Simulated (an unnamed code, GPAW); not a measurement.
**HfS2 (model structure) sheet: optical absorption**

Aim: how much light one layer of HfS2 (model structure) absorbs, and at which energies. The cell was made here by substitution or stacking, whether or not such a phase is known. The cell is first relaxed with the unnamed code.

Program: GPAW 26.7.0. Level of theory: DFT, PBE, plane-wave PAW (GPAW data sets), scalar-relativistic, RPA, optical limit. Results are calculated unless marked as measured.

### Step 1. The starting structure

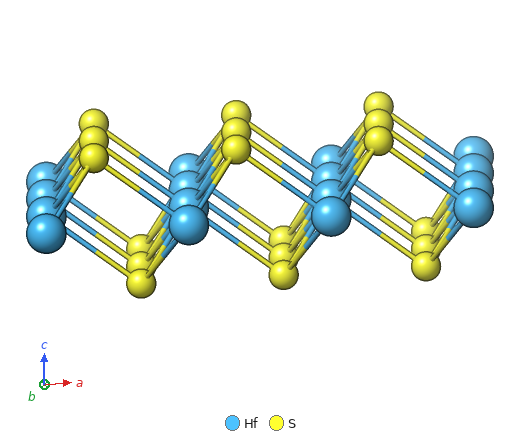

The cell as given, nearly edge on (hafnium blue, sulfur yellow). 3×3×1 cells are drawn. Some periodic images of atoms are drawn too.

The cell holds 3 atoms: 1 Hf and 2 S. Cell: a = 3.549 Å, b = 3.549 Å, c = 29.615 Å, α = 90.0°, β = 90.0°, γ = 60.0°. All Ti replaced by Hf in a single layer of TiS2. Vacuum lies along c. The height across the vacuum is the one that the program set for its solve, not the one typed.

### Step 2. Relaxation

The structure was built or cut out here, so it is relaxed before any spectrum is computed.

This step: DFT, PBE, plane-wave PAW, default files, scalar-relativistic, relaxation (unnamed code).

The input, input.yaml:

```yaml
crystal:
  lattice:
    - [3.5494547569, 1.8e-09, 0.0]
    - [1.77486281, 3.0738397936, 0.0]
    - [0.0, 0.0, 18.80506101]
  atoms:
    - { symbol: Hf, position: [0.0, 0.0, 0.50008804] }
    - { symbol: S, position: [0.33278501, 0.33278501, 0.57730387] }
    - { symbol: S, position: [0.66604039, 0.66604039, 0.42269613] }
  periodic: [true, true, false]
kpoints:
  mp_grid: { grid: [7, 7, 1] }
scf:
  occupations: { method: fermi_dirac, width: 0.05 }
hamiltonian:
  xc: pbe
output:
  forces: true
  stress: true
relax:
  f_tol: 0.02
  max_steps: 50
  cell: {}
```

Started as:

```bash
$ dft run input.yaml --threads 1 --pin off --max-ram 4096MiB --backend cpu --events-out ev --progress --plain --runs-dir out
```

Numbers of over 12 decimals in the logs are rounded to 6 here.

Output:

```text
Warning: crystal.periodic: the lattice vector that does not repeat stood 0.000° off the slab's normal, 18.805 Å along it as the deck builds it. The run solves the slab on a vector along the normal, 29.615 Å long, with every atom where it was (on the deck's vector they left 15.90 Å outside them, and the widest stretch free of ions among them is 1.46 Å). A fractional position that the run reports is one of the run's ce [...]
crystal.periodic: the lattice vector that does not repeat stood 0.000° off the slab's normal, 18.805 Å along it as the deck builds it. The run solves the slab on a vector along the normal, 29.615 Å long, with every atom where it was (on the deck's vector they left 15.90 Å outside them, and the widest stretch free of ions among them is 1.46 Å). A fractional position that the run reports is one of the run's cell, which [...]
Engine: dft, aarch64-unknown-linux-gnu
Pseudopotentials: kind: paw
Pseudopotential: Hf, paw, valence charge 26, recommended cutoff 420 eV (normal), Hf.paw
Pseudopotential: S, paw, valence charge 6, recommended cutoff 420 eV (normal), S.paw
Functional definition: PBE
  parameter kappa = 0.804
  parameter beta = 0.066725
  exchange = pbe_x(kappa = kappa, mu = beta*pi^2/3)
  correlation = pbe_c(beta = beta)
Crystal: 3 atoms, lattice volume = 323.111 Å³
Basis set: ecut = 420 eV, 6273 PW (Γ), exchange–correlation on 48×48×400 points (8 copies of the dense FFT grid, shifted against one another)
Bands: 23, of which v1, the nominal top of the filled ones, is band 19 counted from 1 (18 counted from 0)
Symmetry: 2 space group operations
Space group: Cm (ITA 8), of the structure as read, at distance tolerance 6.9e-5 Å
k-points: 16 of 49 (time reversal used)
Non-local potential: Hf, projectors of the file, l = 0: 3, l = 1: 2, l = 2: 2, l = 3: 3
Non-local potential: S, projectors of the file, l = 0: 2, l = 1: 2, l = 2: 2
PAW form: soft (Blöchl's): semilocal exchange-correlation on the pseudo side does not see the compensation charge
PAW one-centre angular grid: Hf, 590 points (default); XC on 64 Gauss nodes
PAW one-centre angular grid: S, 110 points (default); XC on 64 Gauss nodes
Initial density: superposition of atomic densities (neutral atoms: chi_scale 0, normalization atom), corrected by the library's trained network
Initial wavefunctions: pseudopotential atomic-orbital guess
Functional: x = pbe(κ = 0.804, μ = 0.219515), c = pbe(β = 0.066725)
SCF iter   1: F=—  HF=-17530.123924 eV  |F-HF|=—  |Δ(HF+E_count)|=         —  Δρ=6.92e-4  dr2=3.11e-3  ethr=1.77e-3  ⟨swp⟩=13.6  Hψ=2831  notcnv=0
preconditioner: auto → Resta (q_TF=auto, 1.910 Å⁻¹)  ε∞=1.9  [insulator: Δε(μ)=1.081 eV  Ē_g=11.773 eV  σ=0.050 eV  W_gap=1.00  n_scr=18 (ndim 8)  ℏωp=11.3 eV  f_vac=0.782  D(μ)=0.00/eV (n_scr^D=0)  ε∞_Penn≈1.9  vacuum switching on, ρ_ref=1.0e-2 e/Å³]
SCF iter   2: F=—  HF=-17530.123990 eV  |F-HF|=—  |Δ(HF+E_count)|=   6.63e-5  Δρ=4.45e-4  dr2=7.60e-4  ethr=8.19e-6  ⟨swp⟩=4.0  Hψ=1277  notcnv=0
SCF iter   3: F=—  HF=-17530.124170 eV  |F-HF|=—  |Δ(HF+E_count)|=   1.80e-4  Δρ=2.05e-4  dr2=1.30e-4  ethr=2.00e-6  ⟨swp⟩=2.8  Hψ=616  notcnv=0
SCF iter   4: F=—  HF=-17530.124398 eV  |F-HF|=—  |Δ(HF+E_count)|=   2.27e-4  Δρ=9.76e-5  dr2=4.33e-5  ethr=3.41e-7  ⟨swp⟩=3.2  Hψ=756  notcnv=0
SCF iter   5: F=—  HF=-17530.124426 eV  |F-HF|=—  |Δ(HF+E_count)|=   2.84e-5  Δρ=3.48e-5  dr2=1.85e-5  ethr=1.14e-7  ⟨swp⟩=3.9  Hψ=834  notcnv=0
SCF iter   6: F=—  HF=-17530.124434 eV  |F-HF|=—  |Δ(HF+E_count)|=   8.51e-6  Δρ=1.47e-5  dr2=9.42e-7  ethr=4.86e-8  ⟨swp⟩=2.5  Hψ=483  notcnv=0
SCF iter   7: F=-17530.124435 eV  HF=-17530.124435 eV  |F-HF|=7.80e-8  |Δ(HF+E_count)|=   6.88e-7  Δρ=6.08e-6  dr2=8.99e-8  ethr=2.63e-10  ⟨swp⟩=5.6  Hψ=2405  notcnv=0
SCF 1 converged in 7 iterations: F = -17530.124435 eV  dr2 = 8.99e-8
  greatest PAW one-centre occupation: 0.999 electrons in one spin orbital (limit 2), on the Hf atom at site 0 (counted from 0), in its partial waves of l = 0
relax step   1: F+E_penalty+E_count = -17530.12443526 eV  Δ(F+E_penalty+E_count) = +0.000e0 eV  max|allowed force component| = 5.073e-1 eV/Å  Δτ_max = 0.0000 Å  P = +4.195 N/m  Ω = 323.111 Å³  fix = [c, alpha, beta]  reactions: c +0.000 N/m; alpha -0.000, beta -0.000 N/m/rad  (7 SCF iters, dr2 threshold 1.00e-7 eV, accepted)
Crystal: 3 atoms, lattice volume = 341.360 Å³
Basis set: ecut = 420 eV, 6543 PW (Γ), exchange–correlation on 48×48×400 points (8 copies of the dense FFT grid, shifted against one another)
Initial density: handed on by an earlier stage of this run
Initial wavefunctions: those handed on with the density
iter 1 solved again at ethr=1.73e-4 eV; its pass at ethr=3.10e-3 eV (dr2=6.57e-2 eV) is discarded
SCF iter   1: F=—  HF=-17530.211778 eV  |F-HF|=—  |Δ(HF+E_count)|=         —  Δρ=2.05e-3  dr2=6.78e-2  ethr=1.73e-4  ⟨swp⟩=2.4  Hψ=2862  notcnv=0
preconditioner: auto → none  [insulator: Δε(μ)=1.323 eV  Ē_g=11.657 eV  σ=0.050 eV  W_gap=1.00  n_scr=16 (ndim 8)  ℏωp=11.0 eV  f_vac=0.782  D(μ)=0.00/eV (n_scr^D=0)  ε∞_Penn≈1.9]
SCF iter   2: F=—  HF=-17530.214820 eV  |F-HF|=—  |Δ(HF+E_count)|=   3.04e-3  Δρ=2.44e-3  dr2=8.67e-2  ethr=1.73e-4  ⟨swp⟩=4.5  Hψ=845  notcnv=0
SCF iter   3: F=—  HF=-17530.196919 eV  |F-HF|=—  |Δ(HF+E_count)|=   1.79e-2  Δρ=4.06e-4  dr2=8.73e-4  ethr=1.73e-4  ⟨swp⟩=3.1  Hψ=654  notcnv=0
SCF iter   4: F=—  HF=-17530.197541 eV  |F-HF|=—  |Δ(HF+E_count)|=   6.22e-4  Δρ=3.99e-4  dr2=5.02e-3  ethr=2.30e-6  ⟨swp⟩=3.8  Hψ=959  notcnv=0
SCF iter   5: F=—  HF=-17530.196990 eV  |F-HF|=—  |Δ(HF+E_count)|=   5.51e-4  Δρ=1.38e-4  dr2=1.54e-4  ethr=2.30e-6  ⟨swp⟩=3.4  Hψ=652  notcnv=0
SCF iter   6: F=—  HF=-17530.196959 eV  |F-HF|=—  |Δ(HF+E_count)|=   3.07e-5  Δρ=3.56e-5  dr2=3.92e-6  ethr=4.06e-7  ⟨swp⟩=3.6  Hψ=770  notcnv=0
SCF iter   7: F=—  HF=-17530.196959 eV  |F-HF|=—  |Δ(HF+E_count)|=   4.00e-7  Δρ=1.80e-5  dr2=5.42e-7  ethr=1.03e-8  ⟨swp⟩=3.0  Hψ=860  notcnv=0
SCF iter   8: F=-17530.196959 eV  HF=-17530.196959 eV  |F-HF|=4.56e-8  |Δ(HF+E_count)|=   1.14e-7  Δρ=6.05e-6  dr2=7.24e-8  ethr=7.89e-10  ⟨swp⟩=6.8  Hψ=1944  notcnv=0
SCF 2 converged in 8 iterations: F = -17530.196959 eV  dr2 = 7.24e-8
relax step   2: F+E_penalty+E_count = -17530.19695931 eV  Δ(F+E_penalty+E_count) = -7.252e-2 eV  max|allowed force component| = 2.185e-1 eV/Å  Δτ_max = 0.0132 Å  P = -0.352 N/m  Ω = 341.360 Å³  energy of the carried Pulay correction = -5.472e-4 eV  fix = [c, alpha, beta]  reactions: c -0.000 N/m; alpha +0.000, beta +0.000 N/m/rad  (8 SCF iters, dr2 threshold 3.00e-7 eV, accepted)
Crystal: 3 atoms, lattice volume = 345.082 Å³
Basis set: ecut = 420 eV, 6687 PW (Γ), exchange–correlation on 48×48×400 points (8 copies of the dense FFT grid, shifted against one another)
iter 1 solved again at ethr=1.47e-5 eV; its pass at ethr=3.10e-3 eV (dr2=5.59e-3 eV) is discarded
SCF iter   1: F=—  HF=-17530.199902 eV  |F-HF|=—  |Δ(HF+E_count)|=         —  Δρ=8.38e-4  dr2=6.02e-3  ethr=1.47e-5  ⟨swp⟩=3.1  Hψ=2823  notcnv=0
preconditioner: auto → none  [insulator: Δε(μ)=1.395 eV  Ē_g=11.672 eV  σ=0.050 eV  W_gap=1.00  n_scr=16 (ndim 8)  ℏωp=10.9 eV  f_vac=0.784  D(μ)=0.00/eV (n_scr^D=0)  ε∞_Penn≈1.9]
SCF iter   2: F=—  HF=-17530.199703 eV  |F-HF|=—  |Δ(HF+E_count)|=   1.99e-4  Δρ=6.53e-4  dr2=5.52e-3  ethr=1.47e-5  ⟨swp⟩=3.1  Hψ=764  notcnv=0
SCF iter   3: F=—  HF=-17530.198529 eV  |F-HF|=—  |Δ(HF+E_count)|=   1.17e-3  Δρ=2.54e-4  dr2=2.33e-4  ethr=1.45e-5  ⟨swp⟩=2.4  Hψ=519  notcnv=0
SCF iter   4: F=—  HF=-17530.198625 eV  |F-HF|=—  |Δ(HF+E_count)|=   9.55e-5  Δρ=1.37e-4  dr2=5.36e-4  ethr=6.14e-7  ⟨swp⟩=3.4  Hψ=797  notcnv=0
SCF iter   5: F=—  HF=-17530.198561 eV  |F-HF|=—  |Δ(HF+E_count)|=   6.39e-5  Δρ=4.96e-5  dr2=9.36e-6  ethr=6.14e-7  ⟨swp⟩=2.6  Hψ=494  notcnv=0
SCF iter   6: F=—  HF=-17530.198562 eV  |F-HF|=—  |Δ(HF+E_count)|=   1.38e-6  Δρ=2.44e-5  dr2=2.17e-6  ethr=2.46e-8  ⟨swp⟩=3.1  Hψ=879  notcnv=0
SCF iter   7: F=—  HF=-17530.198560 eV  |F-HF|=—  |Δ(HF+E_count)|=   2.32e-6  Δρ=7.72e-6  dr2=2.51e-7  ethr=7.89e-10  ⟨swp⟩=5.4  Hψ=2345  notcnv=0
SCF iter   8: F=-17530.198560 eV  HF=-17530.198560 eV  |F-HF|=2.36e-9  |Δ(HF+E_count)|=   2.13e-7  Δρ=1.20e-6  dr2=4.02e-9  ethr=6.60e-10  ⟨swp⟩=5.4  Hψ=1592  notcnv=0
SCF 3 converged in 8 iterations: F = -17530.198560 eV  dr2 = 4.02e-9
relax step   3: F+E_penalty+E_count = -17530.19855973 eV  Δ(F+E_penalty+E_count) = -1.600e-3 eV  max|allowed force component| = 1.222e-1 eV/Å  Δτ_max = 0.0382 Å  P = -0.097 N/m  Ω = 345.082 Å³  energy of the carried Pulay correction = -6.551e-4 eV  fix = [c, alpha, beta]  reactions: c -0.000 N/m; alpha +0.000, beta +0.000 N/m/rad  (8 SCF iters, dr2 threshold 3.00e-7 eV, accepted)
[...]
relax step   4: F+E_penalty+E_count = -17530.20104663 eV  Δ(F+E_penalty+E_count) = -2.487e-3 eV  max|allowed force component| = 7.838e-3 eV/Å  Δτ_max = 0.0164 Å  P = +0.002 N/m  Ω = 342.402 Å³  energy of the carried Pulay correction = -5.775e-4 eV  fix = [c, alpha, beta]  reactions: c +0.000 N/m; alpha -0.000, beta -0.000 N/m/rad  (7 SCF iters, dr2 threshold 3.00e-7 eV, accepted)
Basis set: ecut = 420 eV, 6591 PW (Γ), exchange–correlation on 50×50×400 points (8 copies of the dense FFT grid, shifted against one another)
Initial wavefunctions: pseudopotential atomic-orbital guess (no wavefunctions were taken with the density)
iter 1 solved again at ethr=7.85e-8 eV; its pass at ethr=3.10e-3 eV (dr2=2.98e-5 eV) is discarded
SCF iter   1: F=—  HF=-17530.201676 eV  |F-HF|=—  |Δ(HF+E_count)|=         —  Δρ=2.68e-5  dr2=3.26e-7  ethr=7.85e-8  ⟨swp⟩=6.4  Hψ=4682  notcnv=0
preconditioner: auto → none  [insulator: Δε(μ)=1.346 eV  Ē_g=11.672 eV  σ=0.050 eV  W_gap=1.00  n_scr=16 (ndim 8)  ℏωp=11.0 eV  f_vac=0.782  D(μ)=0.00/eV (n_scr^D=0)  ε∞_Penn≈1.9]
SCF iter   2: F=—  HF=-17530.201653 eV  |F-HF|=—  |Δ(HF+E_count)|=   2.35e-5  Δρ=1.62e-5  dr2=4.43e-7  ethr=8.59e-10  ⟨swp⟩=3.7  Hψ=1026  notcnv=0
SCF iter   3: F=—  HF=-17530.201654 eV  |F-HF|=—  |Δ(HF+E_count)|=   1.28e-6  Δρ=8.86e-6  dr2=1.71e-7  ethr=8.59e-10  ⟨swp⟩=2.4  Hψ=714  notcnv=0
SCF iter   4: F=—  HF=-17530.201655 eV  |F-HF|=—  |Δ(HF+E_count)|=   8.10e-7  Δρ=5.00e-6  dr2=1.02e-7  ethr=4.50e-10  ⟨swp⟩=3.0  Hψ=658  notcnv=0
SCF iter   5: F=—  HF=-17530.201655 eV  |F-HF|=—  |Δ(HF+E_count)|=   3.71e-7  Δρ=3.11e-6  dr2=1.01e-7  ethr=2.69e-10  ⟨swp⟩=2.6  Hψ=564  notcnv=0
SCF iter   6: F=—  HF=-17530.201655 eV  |F-HF|=—  |Δ(HF+E_count)|=   1.24e-7  Δρ=1.70e-6  dr2=1.37e-8  ethr=2.67e-10  ⟨swp⟩=2.2  Hψ=416  notcnv=0
SCF iter   7: F=—  HF=-17530.201655 eV  |F-HF|=—  |Δ(HF+E_count)|=   1.04e-7  Δρ=4.81e-7  dr2=2.83e-10  ethr=3.62e-11  ⟨swp⟩=3.2  Hψ=694  notcnv=0
SCF iter   8: F=—  HF=-17530.201656 eV  |F-HF|=—  |Δ(HF+E_count)|=   1.78e-8  Δρ=1.21e-7  dr2=3.74e-11  ethr=1.00e-12  ⟨swp⟩=3.1  Hψ=843  notcnv=0
SCF iter   9: F=-17530.201656 eV  HF=-17530.201656 eV  |F-HF|=1.96e-10  |Δ(HF+E_count)|=   2.58e-9  Δρ=2.91e-8  dr2=1.64e-12  ethr=1.00e-12  ⟨swp⟩=9.7  Hψ=2560  notcnv=0
SCF 5 converged in 9 iterations: F = -17530.201656 eV  dr2 = 1.64e-12
relax step   5: F+E_penalty+E_count = -17530.20165551 eV  Δ(F+E_penalty+E_count) = -6.089e-4 eV  max|allowed force component| = 7.469e-3 eV/Å  Δτ_max = 0.0000 Å  P = +0.004 N/m  Ω = 342.402 Å³  fix = [c, alpha, beta]  reactions: c +0.000 N/m; alpha -0.000, beta -0.000 N/m/rad  stress off target by 4.14e-3 N/m on what of the cell is left free  SCF on the basis re-selected at this cell (its energy is not comparable with the rows above)  (9 SCF iters)
basis re-selected at this cell: Δ(F+E_penalty+E_count) = -6.089e-4 eV, ΔP = +0.002 N/m vs the last step (what re-selecting the basis moved, of the pressure what is left beyond the Pulay correction that the steps carried, after the strain that the cell walked since its last selection, with what the two solves' SCF thresholds leave and, on support functions, any second-order correction that the steps lacked; it is no measure of the basis error at this ecutwfc). The dense FFT grid was sized anew with the basis: this SCF ran on 25×25×200 points, the steps before it on 24×24×200, so part of this shift can come from that change (see relax.cell in the input reference). [rest of the remark cut]
SCF converged after 9 iterations
Free energy (F): -17530.201656 eV
Harris-Foulkes:  -17530.201656 eV  (|F-HF|=1.96e-10)
Internal energy: -17530.201655 eV  (E = F + TS)
E sigma→0 (E₀):  -17530.201655 eV
Entropy (-TS):   -0.000000 eV (-0.000 meV/atom)
Fermi energy:    -5.763268 eV
--- Per-component energies (eV) ---
  E_band       = -791.607806
  E_kinetic    = 633.015922
  E_local      = -77680.354713  (includes V_loc(G=0)·N_el)
  E_nonlocal   = -1187.015532
  E_hartree    = 38233.574905
  E_xc         = -493.553839
  E_vxc        = -440.028379  (∫ρ·V_xc dr)
  E_paw        = -8127.188533  (= ΣΔE_a)
  E_vpaw       = 1415.625155  (= ΣTr[D̂ρ^β])
  E_aug_tail   = 0.000002  (compensation charges beyond the density's cutoff)
  E_ewald      = 31091.320133
  E_smearing   = -0.000000  (= −TS)
  E_closure    = 0.000000  (closes the sum)
  Σ components = -17530.201656   (vs F -17530.201656, Δ=0.00e0)
--- Forces (eV/Å), atoms counted from 1 ---
  atom   1  Hf    -0.00158463    -0.00091484    -0.00021670
  atom   2  S      0.00082449     0.00047599     0.00746857
  atom   3  S      0.00076021     0.00043889    -0.00725190
  max |Σ_I F_I| component: 7.30e-8 eV/Å
--- 2D stress c σ (N/m, compression-positive) ---
        0.004116       0.000047      -0.000000
        0.000047       0.004061       0.000000
       -0.000000       0.000000       0.000000
  P = ½ c Tr σ = 0.0041 N/m
--- Relaxed structure (4 steps of the walk, 4 accepted, 1 SCFs on fresh bases) ---
  F+E_penalty+E_count = -17530.20165551 eV   max|allowed force component| = 7.469e-3 eV/Å   (the final SCF, on the basis selected at the relaxed cell)
  cell:  # Å, volume = 342.4023 Å³
    - [3.653831, -8.086360352916546e-5, 0]
    - [1.826985, 3.164270, 0]
    - [0, 0, 29.614816]
  atoms:
    - { symbol: Hf, position: [-0.000334083, -0.000334083, 0.317513] }
    - { symbol: S, position: [0.332912, 0.332912, 0.366288] }
    - { symbol: S, position: [0.666247, 0.666247, 0.268738] }
```

It took 55 s on 1 thread of Arm Neoverse V1, shared host; peak memory 0.48 GiB.

With the open boundary the program solves in a cell lengthened to 29.6 Å along the normal; volumes below are of that cell.

The steps of the relaxation:

```tsv
step	energy less that of the first step (eV)	largest force component (eV/Å)	volume (Å³)
1	0.0000	0.5073	323.11
2	-0.0725	0.2185	341.36
3	-0.0741	0.1222	345.08
4	-0.0766	0.0078	342.40
5*	-0.0772	0.0075	342.40
```

Relaxation steps marked * repeat the geometry before them on a plane-wave basis chosen anew for their cell, so energy and pressure can jump there.

The run keeps the 2 symmetry operations that it works with, so distortions that break them were not tested.

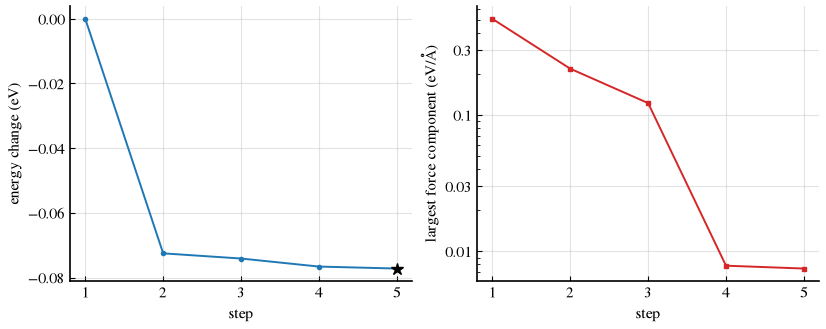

Energy and largest force along the relaxation. Stars mark steps on a basis chosen anew.

```tsv
cell as run	before	after	change
a (Å)	3.549	3.654	+2.9 %
b (Å)	3.549	3.654	+2.9 %
```

The relaxed structure:

```cif
data_structure
_symmetry_space_group_name_H-M 'P 1'
_symmetry_Int_Tables_number 1
_cell_length_a 3.6538
_cell_length_b 3.6538
_cell_length_c 29.6148
_cell_angle_alpha 90.000
_cell_angle_beta 90.000
_cell_angle_gamma 60.000
_cell_volume 342.40
loop_
_atom_site_label
_atom_site_type_symbol
_atom_site_fract_x
_atom_site_fract_y
_atom_site_fract_z
_atom_site_occupancy
Hf1 Hf 0.99967 0.99967 0.31751 1
S2 S 0.33291 0.33291 0.36629 1
S3 S 0.66625 0.66625 0.26874 1
```

The relaxation ends with a largest force component of 0.0075 eV/Å.

(Continued in part 2 of 2.)

[Machine, clock and banner lines and Python warnings are left out of the logs.]

[Logs are printed without paths, hosts, clocks, repeated set-up lines and the standing remarks that a program may print on its own settings, such as how far it seeks lower states.]

[Hosts, paths, dates, database ids (printed as entryN), source tags and the programs' standing remarks are cut or masked in the printed files.]
